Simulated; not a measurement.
## Preparing SiO2 (P3_121) as a host crystal

Aim: the runs on the perfect crystal SiO2 (P3_121) that a defect calculation needs first.

Main program and level: unnamed code; plane-wave PAW DFT, PBEsol; relaxation of the host's cell and atoms; PAW set soft_1, in the first sound run; inputs show where later runs differ.

## 1. The structure

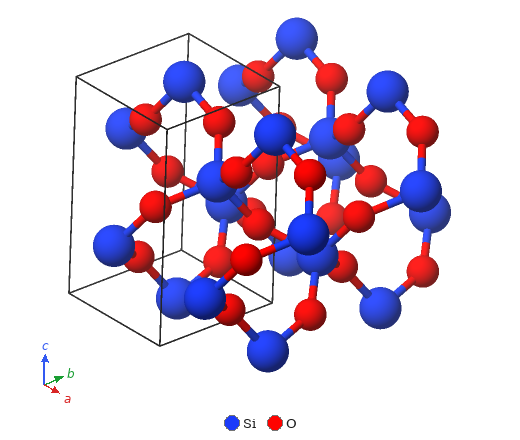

Start, viewed slightly off an axis; silicon blue, oxygen red. 2×2×1 cells are drawn. Some periodic images of atoms are drawn too.

## 2. Host cell relaxation

Cell and atoms are relaxed together, until forces and stress fall under their thresholds.

The input, cell/input.yaml:

```yaml
crystal:
  lattice:
    - [4.9149662, 0.0, 0.0]
    - [-2.4574831, 4.2564856, 0.0]
    - [0.0, 0.0, 5.4313011]
  atoms:
    - { symbol: Si, position: [0.53108859, 0.53108859, 0.0] }
    - { symbol: Si, position: [0.0, 0.46891141, 0.66666667] }
    - { symbol: Si, position: [0.46891141, 0.0, 0.33333333] }
    - { symbol: O, position: [0.26922311, 0.41339429, 0.78489098] }
    - { symbol: O, position: [0.58660571, 0.85582882, 0.11822431] }
    - { symbol: O, position: [0.14417118, 0.73077689, 0.45155765] }
    - { symbol: O, position: [0.41339429, 0.26922311, 0.21510902] }
    - { symbol: O, position: [0.73077689, 0.14417118, 0.54844235] }
    - { symbol: O, position: [0.85582882, 0.58660571, 0.88177569] }
basis:
  ecutwfc: 420
  xc_grid: 2
hamiltonian:
  xc: pbesol
  pseudopotentials: { kind: paw, paw: { folder: soft_1 }, xc_functional: pbe }
kpoints:
  mp_grid: { grid: [7, 7, 5] }
scf:
  occupations: { method: fixed }
  max_iter: 100
relax:
  f_tol: 0.005
  max_steps: 60
  cell: {}
output:
  forces: true
  stress: true
checkpoint:
  write: "../cell.run"
  compress: false
  write_wavefunctions: false
  write_every: 100000
```

Launch:

```console
dft run input.yaml --threads 32 --pin off --max-ram 84787MiB --backend cpu --events-out ev --progress --plain --runs-dir out
```

Numbers of over 12 decimals in the logs are rounded to 6 here.

The program printed:

```text
[... repeated set-up lines and file paths are left out, and long positions are rounded to six places ...]
Engine: dft, aarch64-unknown-linux-gnu
Pseudopotentials: kind: paw
Pseudopotential: Si, paw, valence charge 4, recommended cutoff 420 eV (normal), soft_1/Si.paw
Pseudopotential: O, paw, valence charge 6, recommended cutoff 420 eV (normal), soft_1/O.paw
Functional definition: PBEsol
  exchange = pbesol_x
  correlation = pbesol_c
Crystal: 9 atoms, lattice volume = 113.625 Å³
Basis set: ecut = 420 eV, 2209 PW (Γ), exchange–correlation on 72×72×80 points (8 copies of the dense FFT grid, shifted against one another)
Bands: 33, of which v1, the nominal top of the filled ones, is band 24 counted from 1 (23 counted from 0)
Symmetry: 6 space group operations
Space group: P3121 (ITA 152), of the structure as read, at distance tolerance 4.8e-5 Å
k-points: 32 of 245 (time reversal used)
Non-local potential: Si, projectors of the file, l = 0: 2, l = 1: 2, l = 2: 1
Non-local potential: O, projectors of the file, l = 0: 2, l = 1: 2, l = 2: 1
PAW form: soft (Blöchl's): semilocal exchange-correlation on the pseudo side does not see the compensation charge
PAW frozen core: Si, regenerated for the run's functional, and the local potential with it (the file was generated under x = pbe(κ = 0.804, μ = 0.219515), c = pbe(β = 0.066725))
PAW frozen core: O, regenerated for the run's functional, and the local potential with it (the file was generated under x = pbe(κ = 0.804, μ = 0.219515), c = pbe(β = 0.066725))
PAW one-centre angular grid: Si, 110 points (default); XC on 64 Gauss nodes
PAW one-centre angular grid: O, 110 points (default); XC on 64 Gauss nodes
Initial density: superposition of atomic densities (chi_scale 0.1, normalization cell, long waves kept (reshape's long-wave potential 0.01 eV rms))
Initial wavefunctions: pseudopotential atomic-orbital guess
Functional: x = pbesol(κ = 0.804, μ = 0.123457), c = pbesol(β = 0.046)
SCF iter   1: F=—  HF=-5244.299205 eV  |Δ(HF+E_count)|=         —  Δρ=1.24e-1  dr2=1.58e1  Hψ=4573
preconditioner: auto → Resta (q_TF=auto, 2.363 Å⁻¹)  ε∞=2.8  [insulator: Δε(μ)=7.128 eV  Ē_g=17.991 eV  n_scr=22 (ndim 8)  ℏωp=24.1 eV  f_vac=0.003  ε∞_Penn≈2.8]
SCF iter   2: F=—  HF=-5239.961154 eV  |Δ(HF+E_count)|=    4.34e0  Δρ=4.31e-2  dr2=8.83e-1  Hψ=2407
SCF iter   3: F=—  HF=-5239.862791 eV  |Δ(HF+E_count)|=   9.84e-2  Δρ=2.06e-2  dr2=2.73e-1  Hψ=1043
automatic band count: iteration 3 solves 32 bands in place of 33: the levels show a gap, and the empty bands left out lie too high to hold charge; the band table lists the bands solved (type scf.n_extra_bands for more)
[...]
SCF 1 converged in 8 iterations: F = -5239.861946 eV  dr2 = 9.46e-9
  greatest PAW one-centre occupation: 0.859 electrons in one spin orbital (limit 2), on the O atom at site 8 (counted from 0), in its partial waves of l = 0
relax step   1: F+E_penalty+E_count = -5239.86194633 eV  Δ(F+E_penalty+E_count) = +0.000e0 eV  max|allowed force component| = 1.634e-1 eV/Å  Δτ_max = 0.0000 Å  P = +2.724 GPa  Ω = 113.625 Å³  (8 SCF iters, dr2 threshold 1.00e-7 eV, accepted)
[... the SCF cycles and remarks between the steps are left out from here to the last step ...]
relax step   2: F+E_penalty+E_count = -5239.86996666 eV  Δ(F+E_penalty+E_count) = -8.020e-3 eV  max|allowed force component| = 1.015e-1 eV/Å  Δτ_max = 0.0017 Å  P = +1.424 GPa  Ω = 114.405 Å³  energy of the carried Pulay correction = -1.927e-3 eV  (5 SCF iters, dr2 threshold 9.00e-7 eV, accepted)
relax step   3: F+E_penalty+E_count = -5239.87209153 eV  Δ(F+E_penalty+E_count) = -2.125e-3 eV  max|allowed force component| = 2.916e-2 eV/Å  Δτ_max = 0.0024 Å  P = -0.007 GPa  Ω = 115.270 Å³  energy of the carried Pulay correction = -4.048e-3 eV  (5 SCF iters, dr2 threshold 9.00e-7 eV, accepted)
relax step   4: F+E_penalty+E_count = -5239.87279299 eV  Δ(F+E_penalty+E_count) = -7.015e-4 eV  max|allowed force component| = 1.200e-2 eV/Å  Δτ_max = 0.0033 Å  P = +0.004 GPa  Ω = 115.131 Å³  energy of the carried Pulay correction = -3.708e-3 eV  (5 SCF iters, dr2 threshold 5.32e-8 eV, accepted)
relax step   5: F+E_penalty+E_count = -5239.87264038 eV  Δ(F+E_penalty+E_count) = +1.526e-4 eV  max|allowed force component| = 1.406e-3 eV/Å  Δτ_max = 0.0022 Å  P = +0.001 GPa  Ω = 115.203 Å³  energy of the carried Pulay correction = -3.884e-3 eV  (5 SCF iters, dr2 threshold 9.00e-9 eV, accepted)
relax step   6: F+E_penalty+E_count = -5239.87678901 eV  Δ(F+E_penalty+E_count) = -4.149e-3 eV  max|allowed force component| = 1.430e-3 eV/Å  Δτ_max = 0.0000 Å  P = +0.068 GPa  Ω = 115.203 Å³  stress off target by 7.95e-2 GPa  SCF on the basis re-selected at this cell (its energy is not comparable with the rows above)  (5 SCF iters)
relax step   7: F+E_penalty+E_count = -5239.87637903 eV  Δ(F+E_penalty+E_count) = +4.100e-4 eV  max|allowed force component| = 8.122e-4 eV/Å  Δτ_max = 0.0033 Å  P = +0.008 GPa  Ω = 115.389 Å³  energy of the carried Pulay correction = -4.601e-4 eV  (5 SCF iters, dr2 threshold 1.58e-8 eV, accepted)
iter 1 solved again at ethr=1.47e-7 eV; its pass at ethr=3.10e-3 eV (dr2=7.06e-5 eV) is discarded
SCF iter   1: F=—  HF=-5239.877001 eV  |Δ(HF+E_count)|=         —  Δρ=1.50e-5  dr2=4.21e-8  Hψ=7868
[...]
SCF iter   2: F=—  HF=-5239.876986 eV  |Δ(HF+E_count)|=   1.51e-5  Δρ=7.21e-6  dr2=1.30e-8  Hψ=2314
SCF iter   3: F=—  HF=-5239.876986 eV  |Δ(HF+E_count)|=   2.07e-8  Δρ=2.28e-6  dr2=2.04e-9  Hψ=1483
SCF iter   4: F=—  HF=-5239.876986 eV  |Δ(HF+E_count)|=   1.90e-9  Δρ=3.60e-7  dr2=1.90e-10  Hψ=1500
SCF iter   5: F=-5239.876986 eV  HF=-5239.876986 eV  |Δ(HF+E_count)|=  2.22e-10  Δρ=1.52e-7  dr2=1.90e-11  Hψ=4028
SCF 8 converged in 5 iterations: F = -5239.876986 eV  dr2 = 1.90e-11
relax step   8: F+E_penalty+E_count = -5239.87698619 eV  Δ(F+E_penalty+E_count) = -6.072e-4 eV  max|allowed force component| = 8.195e-4 eV/Å  Δτ_max = 0.0000 Å  P = +0.012 GPa  Ω = 115.389 Å³  stress off target by 1.43e-2 GPa  SCF on the basis re-selected at this cell (its energy is not comparable with the rows above)  (5 SCF iters)
basis re-selected at this cell: Δ(F+E_penalty+E_count) = -6.072e-4 eV, ΔP = +0.004 GPa vs the last step (what re-selecting the basis moved, of the pressure what is left beyond the Pulay correction that the steps carried, after the strain that the cell walked [...]
SCF converged after 5 iterations
Free energy (F): -5239.876986 eV
Harris-Foulkes:  -5239.876986 eV  (|F-HF|=1.82e-12)
Internal energy: -5239.876986 eV  (E = F + TS)
E sigma→0 (E₀):  -5239.876986 eV
Fermi energy:    2.239652 eV
--- Per-component energies (eV) ---
  E_band       = -216.789420
  E_kinetic    = 1161.508780
  E_local      = -2937.295155  (includes V_loc(G=0)·N_el)
  E_nonlocal   = 382.533023
  E_hartree    = 1070.681524
  E_xc         = -594.901921
  E_vxc        = -691.576554  (∫ρ·V_xc dr)
  E_paw        = -2441.938702  (= ΣΔE_a)
  E_vpaw       = -273.327703  (= ΣTr[D̂ρ^β])
  E_aug_tail   = 0.005017  (compensation charges beyond the density's cutoff)
  E_ewald      = -1880.775961
  E_core_change = 0.306410  (= ΣΔE_core)
  E_smearing   = -0.000000  (= −TS)
  E_closure    = 0.000000  (closes the sum)
  Σ components = -5239.876986   (vs F -5239.876986, Δ=0.00e0)
--- Forces (eV/Å), atoms counted from 1 ---
  atom   1  Si    -0.00011175    -0.00019356    -0.00000000
  atom   2  Si    -0.00011175     0.00019356    -0.00000000
  atom   3  Si     0.00022350     0.00000000    -0.00000000
  atom   4  O      0.00041344    -0.00002682     0.00081946
  atom   5  O     -0.00018349     0.00037146     0.00081946
  atom   6  O     -0.00022994    -0.00034464     0.00081946
  [... 3 more lines of this table ...]
  max |Σ_I F_I| component: 2.03e-17 eV/Å
--- Stress (GPa, compression-positive) ---
        0.014346       0.000000       0.000000
        0.000000       0.014346      -0.000000
        0.000000      -0.000000       0.008010
  P = ⅓ Tr σ = 0.0122 GPa (0.122 kbar)
--- Relaxed structure (6 steps of the walk, 6 accepted, 2 SCFs on fresh bases) ---
  F+E_penalty+E_count = -5239.87698619 eV   max|allowed force component| = 8.195e-4 eV/Å   (the final SCF, on the basis selected at the relaxed cell)
  cell:  # Å, volume = 115.3892 Å³
    - [4.948403, 0.0, 3.1459828728171723e-18]
    - [-2.474202, 4.285443, -1.5729914364085865e-18]
    - [3.476479698580761e-18, 0, 5.441322]
  atoms:
    - { symbol: Si, position: [0.529716, 0.529716, 0] }
    - { symbol: Si, position: [2.728721176181482e-17, 0.470284, 0.666667] }
    - { symbol: Si, position: [0.470284, 0, 0.333333] }
    - { symbol: O, position: [0.267083, 0.412486, 0.785388] }
    - { symbol: O, position: [0.587514, 0.854597, 0.118721] }
    - { symbol: O, position: [0.145403, 0.732917, 0.452054] }
  [... 3 more lines of this table ...]
```

It took 7.7 s on 32 threads of Arm Neoverse V2, shared host; peak memory 0.51 GiB.

Relaxation path:

```
step  energy less that of the first step (eV)  largest force component (eV/Å)  pressure (GPa)  volume (Å³)
   1                                   0.0000                          0.1634            2.72       113.63
   2                                  -0.0080                          0.1015            1.42       114.41
   3                                  -0.0101                          0.0292           -0.01       115.27
   4                                  -0.0108                          0.0120            0.00       115.13
   5                                  -0.0107                          0.0014            0.00       115.20
   6                                  -0.0148                          0.0014            0.07       115.20
   7                                  -0.0144                          0.0008            0.01       115.39
  8*                                  -0.0150                          0.0008            0.01       115.39
```

Relaxation steps marked * repeat the geometry before them on a plane-wave basis chosen anew for their cell, so energy and pressure can jump there. The log counts 2 steps on a newly chosen plane-wave basis, not all of them marked here; energy and pressure can jump at such steps.

Forces are held to the 6 operations that the run works with; a distortion that breaks them can't arise in this run.

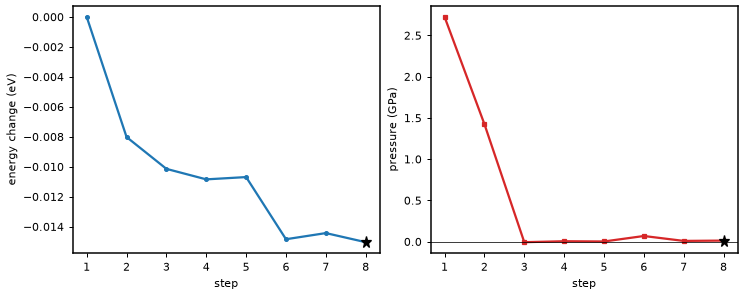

Energy and pressure along the relaxation. Stars mark steps on a basis chosen anew.

```
conventional cell, symmetrised  before  after  change
                         a (Å)   4.915  4.948  +0.7 %
                         b (Å)   4.915  4.948  +0.7 %
                         c (Å)   5.431  5.441  +0.2 %
              volume (Å³/atom)   12.63  12.82  +1.6 %
```

Numbers from this step:

```yaml
pressure: 0.01223 GPa
```

The relaxation ends with a largest force component of 8.2e-4 eV/Å and a pressure of 0.01 GPa.

## 3. Dielectric tensors of the host

The response to a uniform electric field gives the electronic dielectric tensor.

This step: plane-wave PAW DFPT, PBEsol; dielectric tensors, Born charges and zone-centre modes of the host; PAW set soft_1.

The input, eps/input.yaml:

```yaml
crystal:
  lattice:
    - [4.9484030706, 0.0, 0.0]
    - [-2.4742015353, 4.2854427673, 0.0]
    - [0.0, 0.0, 5.4413215915]
  atoms:
    - { symbol: Si, position: [0.5297160375, 0.5297160375, 0.0] }
    - { symbol: Si, position: [0.0, 0.4702839625, 0.6666666667] }
    - { symbol: Si, position: [0.4702839625, 0.0, 0.3333333333] }
    - { symbol: O, position: [0.2670834984, 0.4124860174, 0.7853875589] }
    - { symbol: O, position: [0.5875139826, 0.854597481, 0.1187208922] }
    - { symbol: O, position: [0.145402519, 0.7329165016, 0.4520542255] }
    - { symbol: O, position: [0.4124860174, 0.2670834984, 0.2146124411] }
    - { symbol: O, position: [0.7329165016, 0.145402519, 0.5479457745] }
    - { symbol: O, position: [0.854597481, 0.5875139826, 0.8812791078] }
basis:
  ecutwfc: 420
hamiltonian:
  xc: pbesol
  pseudopotentials: { kind: paw, paw: { folder: soft_1 }, xc_functional: pbe }
kpoints:
  mp_grid: { grid: [6, 6, 5] }
scf:
  occupations: { method: fixed }
  max_iter: 100
phonons:
  method: dfpt
  dielectric: true
  rigid_motions: translations
```

The program printed:

```text
[...]
Crystal: 9 atoms, lattice volume = 115.389 Å³
Basis set: ecut = 420 eV, 2221 PW (Γ), exchange–correlation on 72×72×96 points (8 copies of the dense FFT grid, shifted against one another)
Bands: 33, of which v1, the nominal top of the filled ones, is band 24 counted from 1 (23 counted from 0)
Symmetry: 6 space group operations
k-points: 92 of 180 (irreducible under 1 space group operation, time reversal used)
[...]
SCF iter   1: F=—  HF=-5244.196546 eV  |Δ(HF+E_count)|=         —  Δρ=1.22e-1  dr2=1.55e1  Hψ=13042
[...]
SCF iter  10: F=-5239.876949 eV  HF=-5239.876949 eV  |Δ(HF+E_count)|=  2.32e-10  Δρ=5.80e-8  dr2=4.50e-12  Hψ=23740
SCF 1 converged in 10 iterations: F = -5239.876949 eV  dr2 = 4.50e-12
[...]
NSCF: frozen V_eff on 5 k-points
DFPT response loops at Γ: preconditioner auto → none (the input reference at scf.mixing.eps_inf says where Resta's filter doesn't serve); β = 0.50; Broyden in place of MSR1
SCF converged after 10 iterations
Free energy (F): -5239.876949 eV
[...]
Internal energy: -5239.876949 eV  (E = F + TS)
E sigma→0 (E₀):  -5239.876949 eV
Fermi energy:    2.247114 eV
[...]
--- Band table (eV; the first three rows and the last of 92) ---
[...]
--- Phonons (Γ-DFPT): 5 representative perturbations + reference, on 92 of 180 k-points (Σ response iterations 20) ---
  k mesh reduced under 1 symmetry operation, with k and −k counted as one. Each operation leaves every solved perturbation unchanged. A smaller set is not considered because the run solves the response to a homogeneous field
  ASR residual: 1.085e-5 → 0.000e0 eV/Å²; symmetrization residual: 2.452e-5 eV/Å²
  ASR residual per site (eV/Å²): 9.45e-6 9.45e-6 1.08e-5 8.79e-6 9.24e-6 1.05e-5 1.05e-5 9.24e-6 8.79e-6
  Γ frequencies (cm⁻¹): 0.00 0.00 0.00 120.52 120.52 196.96 248.48 248.48 335.14 340.20 370.45 370.45 420.87 420.87 441.20 465.40 675.05 675.05 756.64 776.13 776.13 1043.91 1043.91 1051.46 1060.83 1135.30 1135.30
  ε∞ (high-frequency dielectric tensor):
        2.486976     0.000000     0.000000
       -0.000000     2.486976     0.000000
        0.000000     0.000000     2.519641
  ε⁰ (static dielectric tensor: ions relaxed, cell fixed):
        4.630512    -0.000000    -0.000000
       -0.000000     4.630512     0.000000
       -0.000000     0.000000     4.852556
  ε⁰ − ε∞ (ionic part):
        2.143536    -0.000000    -0.000000
       -0.000000     2.143536     0.000000
       -0.000000     0.000000     2.332915
  softest optical mode at Γ: 120.52 cm⁻¹; the repairs (sum rule, projections) moved no ω² at Γ by more than (3.41 cm⁻¹)²
  Born effective charges Z* (e; rows j = field, columns β = displacement):
    site 0:
         3.50631   -0.29403    0.27070
        -0.29403    3.16679   -0.15629
        -0.23284    0.13443    3.45545
    site 1:
         3.50631    0.29403   -0.27070
         0.29403    3.16679   -0.15629
         0.23284    0.13443    3.45545
    site 2:
         2.99703    0.00000    0.00000
         0.00000    3.67607    0.31258
         0.00000   -0.26886    3.45545
    site 3:
        -2.28882   -0.08202   -0.81960
        -0.02996   -1.04773   -0.06594
        -0.82362   -0.13825   -1.72773
    site 4:
        -1.40649    0.53937    0.46691
         0.59143   -1.93006   -0.67682
         0.53154   -0.64415   -1.72773
    site 5:
        -1.30951   -0.53544    0.35269
        -0.48339   -2.02703    0.74276
         0.29208    0.78240   -1.72773
    site 6:
        -1.30951    0.53544   -0.35269
         0.48339   -2.02703    0.74276
        -0.29208    0.78240   -1.72773
    site 7:
        -1.40649   -0.53937   -0.46691
        -0.59143   -1.93006   -0.67682
        -0.53154   -0.64415   -1.72773
    site 8:
        -2.28882    0.08202    0.81960
         0.02996   -1.04773   -0.06594
         0.82362   -0.13825   -1.72773
  Z* charge neutrality: 1.954e-5 e pre-enforcement
  k-mesh period / interband length: 27.2 Å / 0.99 Å = 27.61 at k = (0.0000, 0.0000, 0.0000), direct gap 6.033 eV — 14 or more, which is no proof of convergence
  optical modes at Γ without the LO–TO term, one row a degenerate level:
      ω (cm⁻¹)  modes    IR ((D/Å)²/amu)
        120.52      2             0.0010
        196.96      1             0.0000
        248.48      2             0.4034
        335.14      1             0.0000
[...]
optical modes at Γ + LO–TO along q̂ = [1.0000, 0.0000, 0.0000]:
      ω (cm⁻¹)  modes    IR ((D/Å)²/amu)
[...]
optical modes at Γ + LO–TO along q̂ = [0.0000, 1.0000, 0.0000]:
      ω (cm⁻¹)  modes    IR ((D/Å)²/amu)
[...]
optical modes at Γ + LO–TO along q̂ = [0.0000, 0.0000, 1.0000]:
      ω (cm⁻¹)  modes    IR ((D/Å)²/amu)
[...]
362.76      1             0.9464
        370.45      2             5.7751
        420.87      2            16.0034
        441.20      1             0.0000
        516.87      1             5.0598
        675.05      2             1.2201
        768.39      1             1.7068
        776.13      2             6.7694
       1043.91      2            85.1670
       1060.83      1             0.0000
       1135.30      2             1.0784
       1213.32      1            53.7517
```

It took 27 s on 32 threads; peak memory 1.5 GiB.

Reading the cycles: dr2 is the Hartree energy of the density residual (eV), the measure of convergence; HF is the Harris–Foulkes estimate of the energy, which meets the free energy F at convergence.

Electronic dielectric tensor:

```
2.49 0.00 0.00
0.00 2.49 0.00
0.00 0.00 2.52
```

Static dielectric tensor:

```
4.63 0.00 0.00
0.00 4.63 0.00
0.00 0.00 4.85
```

The principal values of the electronic dielectric tensor are 2.49, 2.49 and 2.52. The principal values of the static dielectric tensor are 4.63, 4.63 and 4.85.

(Continued in part 2 of 2.)

[Logs are printed without paths, hosts, clocks, repeated set-up lines and the standing remarks that a program may print on its own settings, such as how far it seeks lower states.]

[Hosts, paths, dates, database ids (printed as entryN), source tags and the programs' standing remarks are cut or masked in the printed files.]

[Runs of the host that timed out are not shown.]

[For some hosts the program warned that the k-mesh of the response run may be too coarse for force constants and the static dielectric constant; such warnings are not always shown.]
